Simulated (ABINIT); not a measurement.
## Elastic calculation of PbF2 (part 1 of 4)

System: PbF2 (Fm-3m, 3 atoms in the cell).
Method: Kohn-Sham DFT of a periodic cell, LDA, PseudoDojo NC SR LDA v0.4.1 standard, no spin polarisation (ABINIT 10.8.3).

The structure derives from an entry of the Crystallography Open Database.

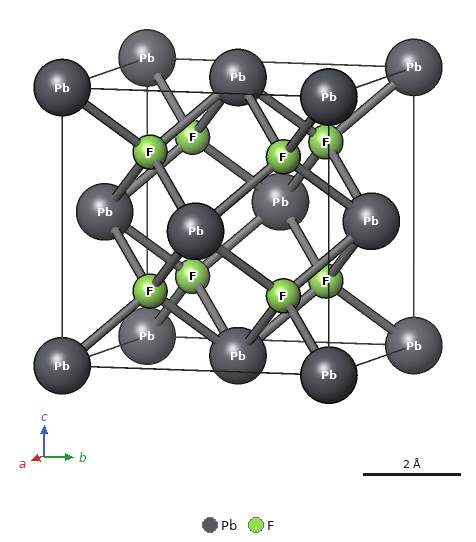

**Figure 1.** The structure as given in the input (ball-and-stick view of the cell 4 times as large as that of the calculation, set on its symmetry axes, seen slightly off an axis). An atom can appear more than once, as a periodic image. Near neighbours in the periodic cell (some may lie outside the picture): Pb has 8 F at 2.52 Å; F has 4 Pb at 2.52 Å.

Input:
```
ndtset 3

pp_dirpath "./"
pseudos "Pb.upf, F.upf"

acell 3*1.0
rprim
     0.0000000000     5.4913163306     5.4913163306
     5.4913163306     0.0000000000     5.4913163306
     5.4913163306     5.4913163306     0.0000000000
ntypat 2
znucl 82 9
natom 3
typat 1 2 2
chkprim 0
chksymtnons 0
tolsym 1.0e-6
xred
            0.0            0.0            0.0
            3/4            3/4            3/4
            1/4            1/4            1/4

ecut 1142.878222 eV
ecutsm 0.5

ngkpt 4 4 4
nshiftk 4
shiftk
     0.5000000000     0.5000000000     0.5000000000
     0.5000000000     0.0000000000     0.0000000000
     0.0000000000     0.5000000000     0.0000000000
     0.0000000000     0.0000000000     0.5000000000

ixc 7

nband 14
occopt 1

nstep 80
diemac 6.0

prteig 0
prtebands 0
prtwf 0
prtden 0
prtpot 0

kptopt1 1
tolvrs1 1.0e-15
prtwf1 1

iscf2 -3
rfelfd2 2
rfdir2 1 1 1
getwfk2 1
kptopt2 2
nqpt2 1
qpt2 0.0 0.0 0.0
tolwfr2 1.0e-18
prtwf2 1

rfelfd3 3
rfphon3 1
rfstrs3 3
rfatpol3 1 3
rfdir3 1 1 1
getwfk3 1
getddk3 2
kptopt3 2
nqpt3 1
qpt3 0.0 0.0 0.0
tolvrs3 1.0e-8
```

File mrgddb.in:
```
merged_DDB
PbF2
2
runo_DS1_DDB
runo_DS3_DDB
```

File anaddb.abi:
```
ddb_filepath "merged_DDB"
output_file "anaddb.abo"
outdata_prefix "ana"
asr 2
chneut 1
dipdip 1
dieflag 3
enunit 0
elaflag 3
instrflag 1
piezoflag 3
eivec 1
nph1l 1
qph1l 0.0 0.0 0.0 1.0
nph2l 3
qph2l
  1.0 0.0 0.0 0.0
  0.0 1.0 0.0 0.0
  0.0 0.0 1.0 0.0
```

Launch command:
```bash
mpirun --bind-to none -np 4 abinit run.abi > log 2>&1
mrgddb < mrgddb.in > mrgddb.log 2>&1
anaddb anaddb.abi > anaddb.log 2>&1
```

What the program printed:
```
.Version 10.8.3 of ABINIT
 DATASET    1 : space group Fm -3 m (#225); Bravais cF (face-center cubic)
================================================================================
 Values of the parameters that define the memory need for DATASET  1.
     intxc =       0    ionmov =       0      iscf =       7    lmnmax =       6
     lnmax =       6     mgfft =      48  mpssoang =       3    mqgrid =    3001
     natom =       3  nloc_mem =       1    nspden =       1   nspinor =       1
    nsppol =       1      nsym =      48    n1xccc =    2501    ntypat =       2
    occopt =       1   xclevel =       1
       mpw =        4327          nfft =      110592          nkpt =          10
================================================================================
================================================================================

 DATASET    2 : space group Fm -3 m (#225); Bravais cF (face-center cubic)
================================================================================
 Values of the parameters that define the memory need for DATASET  2 (RF).
     intxc =       0      iscf =      -3    lmnmax =       6     lnmax =       6
     mgfft =      48  mpssoang =       3    mqgrid =    3001     natom =       3
  nloc_mem =       1    nspden =       1   nspinor =       1    nsppol =       1
      nsym =      48    n1xccc =    2501    ntypat =       2    occopt =       1
   xclevel =       1
      nfft =      110592          nkpt =         128
================================================================================
================================================================================

 DATASET    3 : space group Fm -3 m (#225); Bravais cF (face-center cubic)
================================================================================
 Values of the parameters that define the memory need for DATASET  3 (RF).
     intxc =       0      iscf =       7    lmnmax =       6     lnmax =       6
     mgfft =      48  mpssoang =       3    mqgrid =    3001     natom =       3
  nloc_mem =       1    nspden =       1   nspinor =       1    nsppol =       1
      nsym =      48    n1xccc =    2501    ntypat =       2    occopt =       1
   xclevel =       1
      nfft =      110592          nkpt =         128
================================================================================
================================================================================

--------------------------------------------------------------------------------
------------- Echo of variables that govern the present computation ------------
--------------------------------------------------------------------------------
 -outvars: echo values of preprocessed input variables --------
            acell      1.0000000000E+00  1.0000000000E+00  1.0000000000E+00 Bohr
              amu      2.07200000E+02  1.89984032E+01
          chkprim           0
      chksymtnons           0
           diemac      6.00000000E+00
             ecut      4.20000000E+01 Hartree
           ecutsm      5.00000000E-01 Hartree
           getddk1          0
           getddk2          0
           getddk3          2
           getwfk1          0
           getwfk2          1
           getwfk3          1
             iscf1          7
             iscf2         -3
             iscf3          7
              ixc           7
           jdtset        1    2    3
                       outvar_i_n : Printing only first  50 k-points.
           kptopt1          1
           kptopt2          2
           kptopt3          2
         kptrlatt        4   -4    4     -4    4    4     -4   -4    4
          kptrlen      4.39305306E+01
            natom           3
            nband1         14
            nband2         14
            nband3         14
           ndtset           3
            ngfft          48      48      48
             nkpt1         10
             nkpt2        128
             nkpt3        128
             nqpt1          0
             nqpt2          1
             nqpt3          1
            nstep          80
             nsym          48
           ntypat           2
        optdriver1          0
        optdriver2          1
        optdriver3          1
           prtden           0
        prtebands           0
           prteig           0
            prtwf1          1
            prtwf2          1
            prtwf3          0
           rfelfd1          0
           rfelfd2          2
           rfelfd3          3
           rfphon1          0
           rfphon2          0
           rfphon3          1
           rfstrs1          0
           rfstrs2          0
           rfstrs3          3
            rprim      0.0000000000E+00  5.4913163306E+00  5.4913163306E+00
                       5.4913163306E+00  0.0000000000E+00  5.4913163306E+00
                       5.4913163306E+00  5.4913163306E+00  0.0000000000E+00
           shiftk      5.00000000E-01  5.00000000E-01  5.00000000E-01
          spgroup         225
           tolsym      1.00000000E-06
           tolvrs1     1.00000000E-15
           tolvrs2     0.00000000E+00
           tolvrs3     1.00000000E-08
           tolwfr1     0.00000000E+00
           tolwfr2     1.00000000E-18
           tolwfr3     0.00000000E+00
            typat      1  2  2
                       outvars : Printing only first  50 k-points.
           xangst      0.0000000000E+00  0.0000000000E+00  0.0000000000E+00
                       4.3588191871E+00  4.3588191871E+00  4.3588191871E+00
                       1.4529397290E+00  1.4529397290E+00  1.4529397290E+00
            xcart      0.0000000000E+00  0.0000000000E+00  0.0000000000E+00
                       8.2369744959E+00  8.2369744959E+00  8.2369744959E+00
                       2.7456581653E+00  2.7456581653E+00  2.7456581653E+00
             xred      0.0000000000E+00  0.0000000000E+00  0.0000000000E+00
                       7.5000000000E-01  7.5000000000E-01  7.5000000000E-01
                       2.5000000000E-01  2.5000000000E-01  2.5000000000E-01
            znucl       82.00000    9.00000

================================================================================

 chkinp: Checking input parameters for consistency, jdtset=   1.

 chkinp: Checking input parameters for consistency, jdtset=   2.

 chkinp: Checking input parameters for consistency, jdtset=   3.

================================================================================
== DATASET  1 ==================================================================

--- !DatasetInfo
iteration_state: {dtset: 1, }
dimensions: {natom: 3, nkpt: 10, mband: 14, nsppol: 1, nspinor: 1, nspden: 1, mpw: 4327, }
cutoff_energies: {ecut:  42.0, pawecutdg:  -1.0, }
electrons: {nelect:   2.80000000E+01, charge:   0.00000000E+00, occopt:   1.00000000E+00, tsmear:   1.00000000E-02, }
meta: {optdriver: 0, ionmov: 0, optcell: 0, iscf: 7, paral_kgb: 0, }
...

 Exchange-correlation functional for the present dataset will be:
  LDA: Perdew-Wang 92 LSD fit to Ceperley-Alder data - ixc=7
  J.P.Perdew and Y.Wang, PRB 45, 13244 (1992)

 Real(R)+Recip(G) space primitive vectors, cartesian coordinates (Bohr,Bohr^-1):
 R(1)=  0.0000000  5.4913163  5.4913163  G(1)= -0.0910528  0.0910528  0.0910528
 R(2)=  5.4913163  0.0000000  5.4913163  G(2)=  0.0910528 -0.0910528  0.0910528
 R(3)=  5.4913163  5.4913163  0.0000000  G(3)=  0.0910528  0.0910528 -0.0910528
 Unit cell volume ucvol=  3.3117640E+02 bohr^3
 Angles (23,13,12)=  6.00000000E+01  6.00000000E+01  6.00000000E+01 degrees

 getcut: wavevector=  0.0000  0.0000  0.0000  ngfft=  48  48  48
         ecut(hartree)=     42.000   => boxcut(ratio)=   2.11865

--- Pseudopotential description ------------------------------------------------
- pspini: atom type   1  psp file is ./Pb.upf
  82.00000  14.00000  180309                  znucl, zion, pspdat
12 -1012 2 -1 1638                            pspcod,pspxc,lmax,lloc,mmax
     nproj     2     2     2

- pspini: atom type   2  psp file is ./F.upf
   9.00000   7.00000  201202                  znucl, zion, pspdat
12 -1012 2 -1 824                             pspcod,pspxc,lmax,lloc,mmax
     nproj     2     2     1

   1.51292316E+03                                ecore*ucvol(ha*bohr**3)
--------------------------------------------------------------------------------

================================================================================

--- !BeginCycle
iteration_state: {dtset: 1, }
solver: {iscf: 7, nstep: 80, nline: 4, wfoptalg: 0, }
tolerances: {tolvrs: 1.00E-15, }
...

     iter   Etot(hartree)      deltaE(h)  residm     vres2
 ETOT  1  -118.45709901162    -1.185E+02 2.624E-01 1.175E+01
 ETOT  2  -119.32711184245    -8.700E-01 5.969E-02 9.669E+02
 ETOT  3  -119.38728414478    -6.017E-02 1.133E-03 6.731E+02
 ETOT  4  -119.41137575978    -2.409E-02 7.422E-05 5.254E+02
 ETOT  5  -119.49858719845    -8.721E-02 2.920E-03 1.140E+01
 ETOT  6  -119.49918136394    -5.942E-04 1.197E-04 7.923E+00
 ETOT  7  -119.50028102259    -1.100E-03 8.809E-06 1.446E+00
 ETOT  8  -119.50053080458    -2.498E-04 6.303E-06 4.091E-02
 ETOT  9  -119.50053812476    -7.320E-06 1.592E-07 3.876E-04
 ETOT 10  -119.50053821950    -9.474E-08 3.655E-09 1.480E-05
 ETOT 11  -119.50053822317    -3.668E-09 1.616E-10 2.765E-07
 ETOT 12  -119.50053822327    -9.908E-11 2.282E-11 2.316E-08
 ETOT 13  -119.50053822328    -1.414E-11 6.136E-13 3.519E-09
 ETOT 14  -119.50053822329    -3.112E-12 1.346E-13 4.026E-10
 ETOT 15  -119.50053822328     4.690E-12 3.728E-15 1.478E-11
 ETOT 16  -119.50053822327     1.059E-11 8.311E-16 1.091E-14
 ETOT 17  -119.50053822328    -6.310E-12 1.315E-17 2.535E-15
 ETOT 18  -119.50053822328    -4.917E-12 2.815E-18 3.018E-16

 At SCF step   18       vres2   =  3.02E-16 < tolvrs=  1.00E-15 =>converged.

 Cartesian components of stress tensor (hartree/bohr^3)
  sigma(1 1)= -2.65559228E-08  sigma(3 2)=  0.00000000E+00
  sigma(2 2)= -2.65559228E-08  sigma(3 1)=  0.00000000E+00
  sigma(3 3)= -2.65559228E-08  sigma(2 1)=  0.00000000E+00

--- !ResultsGS
iteration_state: {dtset: 1, }
comment   : Summary of ground state results
lattice_vectors:
- [  0.0000000,   5.4913163,   5.4913163, ]
- [  5.4913163,   0.0000000,   5.4913163, ]
- [  5.4913163,   5.4913163,   0.0000000, ]
lattice_lengths: [   7.76589,    7.76589,    7.76589, ]
lattice_angles: [ 60.000,  60.000,  60.000, ] # degrees, (23, 13, 12)
lattice_volume:   3.3117640E+02
convergence: {deltae: -4.917E-12, res2:  3.018E-16, residm:  2.815E-18, diffor: null, }
etotal    :  -1.19500538E+02
entropy   :   0.00000000E+00
fermie    :   4.71007423E-02
cartesian_stress_tensor: # hartree/bohr^3
- [ -2.65559228E-08,   0.00000000E+00,   0.00000000E+00, ]
- [  0.00000000E+00,  -2.65559228E-08,   0.00000000E+00, ]
- [  0.00000000E+00,   0.00000000E+00,  -2.65559228E-08, ]
pressure_GPa:   7.8130E-04
xred      :
- [  0.0000E+00,   0.0000E+00,   0.0000E+00, Pb]
- [  7.5000E-01,   7.5000E-01,   7.5000E-01,  F]
- [  2.5000E-01,   2.5000E-01,   2.5000E-01,  F]
cartesian_forces: # hartree/bohr
- [ -0.00000000E+00,  -0.00000000E+00,  -0.00000000E+00, ]
- [ -0.00000000E+00,  -0.00000000E+00,  -0.00000000E+00, ]
- [ -0.00000000E+00,  -0.00000000E+00,  -0.00000000E+00, ]
force_length_stats: {min:   0.00000000E+00, max:   0.00000000E+00, mean:   0.00000000E+00, }
...

 Integrated electronic density in atomic spheres:
 ------------------------------------------------
 Atom  Sphere_radius  Integrated_density
    1        2.00000         10.02310910
    2        2.00000          6.98367701
    3        2.00000          6.98367701
================================================================================

 ----iterations are completed or convergence reached----

 Mean square residual over all n,k,spin=   49.854E-21; max=  28.150E-19
 reduced coordinates (array xred) for    3 atoms
       0.000000000000      0.000000000000      0.000000000000
       0.750000000000      0.750000000000      0.750000000000
       0.250000000000      0.250000000000      0.250000000000
 rms dE/dt=  0.0000E+00; max dE/dt=  0.0000E+00; dE/dt below (all hartree)
    1       0.000000000000      0.000000000000      0.000000000000
    2       0.000000000000      0.000000000000      0.000000000000
    3       0.000000000000      0.000000000000      0.000000000000

 cartesian coordinates (angstrom) at end:
    1      0.00000000000000     0.00000000000000     0.00000000000000
    2      4.35881918706243     4.35881918706243     4.35881918706243
    3      1.45293972902081     1.45293972902081     1.45293972902081

 cartesian forces (hartree/bohr) at end:
    1     -0.00000000000000    -0.00000000000000    -0.00000000000000
    2     -0.00000000000000    -0.00000000000000    -0.00000000000000
    3     -0.00000000000000    -0.00000000000000    -0.00000000000000
 frms,max,avg= 0.0000000E+00 0.0000000E+00   0.000E+00  0.000E+00  0.000E+00 h/b

 cartesian forces (eV/Angstrom) at end:
    1     -0.00000000000000    -0.00000000000000    -0.00000000000000
    2     -0.00000000000000    -0.00000000000000    -0.00000000000000
    3     -0.00000000000000    -0.00000000000000    -0.00000000000000
 frms,max,avg= 0.0000000E+00 0.0000000E+00   0.000E+00  0.000E+00  0.000E+00 e/A
 length scales=  1.000000000000  1.000000000000  1.000000000000 bohr
              =  0.529177210544  0.529177210544  0.529177210544 angstroms
 Fermi (or HOMO) energy (hartree) =   0.04710   Average Vxc (hartree)=  -0.38984
 Eigenvalues (hartree) for nkpt=  10  k points:
 kpt#   1, nband= 14, wtk=  0.09375, kpt= -0.1250 -0.2500  0.0000 (reduced coord)
  -0.72358   -0.70348   -0.47573   -0.47572   -0.47353   -0.47275   -0.47227   -0.16093
  -0.07316   -0.07198   -0.04763   -0.03849   -0.03187    0.00450
 prteigrs : prtvol=0 or 1, do not print more k-points.

--- !EnergyTerms
iteration_state     : {dtset: 1, }
comment             : Components of total free energy in Hartree
kinetic             :  6.68241876640973E+01
hartree             :  2.81733871226591E+01
xc                  : -3.05582065303951E+01
Ewald energy        : -8.05408970385336E+01
psp_core            :  4.56833022500302E+00
local_psp           : -8.82676324791323E+01
non_local_psp       : -1.96997071869795E+01
total_energy        : -1.19500538223281E+02
total_energy_eV     : -3.25177530219632E+03
band_energy         : -8.43880275343317E+00
...

 Cartesian components of stress tensor (hartree/bohr^3)
  sigma(1 1)= -2.65559228E-08  sigma(3 2)=  0.00000000E+00
  sigma(2 2)= -2.65559228E-08  sigma(3 1)=  0.00000000E+00
  sigma(3 3)= -2.65559228E-08  sigma(2 1)=  0.00000000E+00

-Cartesian components of stress tensor (GPa)         [Pressure=  7.8130E-04 GPa]
- sigma(1 1)= -7.81302223E-04  sigma(3 2)=  0.00000000E+00
- sigma(2 2)= -7.81302223E-04  sigma(3 1)=  0.00000000E+00
- sigma(3 3)= -7.81302224E-04  sigma(2 1)=  0.00000000E+00

================================================================================
== DATASET  2 ==================================================================

--- !DatasetInfo
iteration_state: {dtset: 2, }
dimensions: {natom: 3, nkpt: 128, mband: 14, nsppol: 1, nspinor: 1, nspden: 1, mpw: 4327, }
cutoff_energies: {ecut:  42.0, pawecutdg:  -1.0, }
electrons: {nelect:   2.80000000E+01, charge:   0.00000000E+00, occopt:   1.00000000E+00, tsmear:   1.00000000E-02, }
meta: {optdriver: 1, rfelfd: 2, }
...

 mkfilename : getwfk/=0, take file _WFK from output of DATASET   1.

 Exchange-correlation functional for the present dataset will be:
  LDA: Perdew-Wang 92 LSD fit to Ceperley-Alder data - ixc=7
  J.P.Perdew and Y.Wang, PRB 45, 13244 (1992)

 Real(R)+Recip(G) space primitive vectors, cartesian coordinates (Bohr,Bohr^-1):
 R(1)=  0.0000000  5.4913163  5.4913163  G(1)= -0.0910528  0.0910528  0.0910528
 R(2)=  5.4913163  0.0000000  5.4913163  G(2)=  0.0910528 -0.0910528  0.0910528
 R(3)=  5.4913163  5.4913163  0.0000000  G(3)=  0.0910528  0.0910528 -0.0910528
 Unit cell volume ucvol=  3.3117640E+02 bohr^3
 Angles (23,13,12)=  6.00000000E+01  6.00000000E+01  6.00000000E+01 degrees
 setup1 : take into account q-point for computing boxcut.

 getcut: wavevector=  0.0000  0.0000  0.0000  ngfft=  48  48  48
         ecut(hartree)=     42.000   => boxcut(ratio)=   2.11865
```

Run time: a run of the LDA elastic-constant calculation behind this (3 atoms in its input) took 7.8 min (wall time) on 4 MPI ranks of Arm Neoverse V2. The host was shared, so the time is rough.
